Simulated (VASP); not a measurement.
# Te: zone-centre modes as displacements

Te (space group P3₁21, No. 152), a = 4.509 Å and c = 5.960 Å. Drawn are two of the zone-centre modes. The arrows give direction and relative size of each atom's displacement. Modes computed with PBE in VASP (8 × 8 × 6 k-points), at the computed lattice constants.

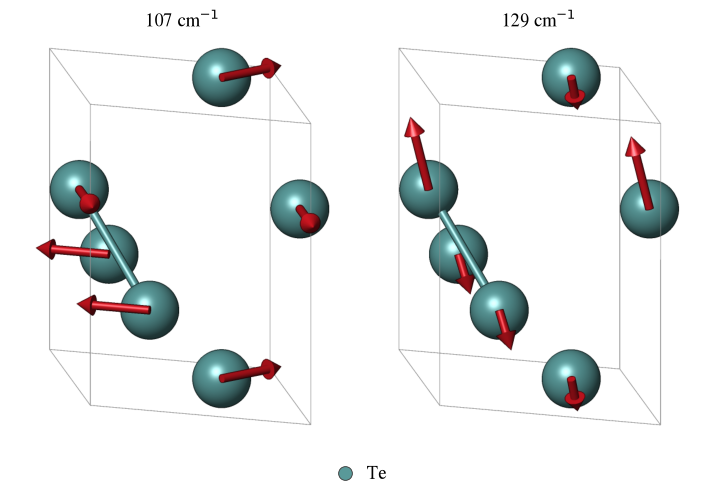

The mode at 107 cm⁻¹. It absorbs no infrared light. The mode at 129 cm⁻¹ is twofold, so the motion can also point elsewhere. It absorbs infrared light.

Its chains are held together partly by dispersion forces, which PBE leaves out, so the cell and its soft modes are uncertain.

Cost of the run (VASP, DFPT phonons and dielectric response, PBE, Te, 3 atoms, k-mesh 8×8×6, cutoff 450 eV): 9.5 min of wall time on 4 MPI ranks of AMD EPYC 7R43 (Zen 3), shared host.
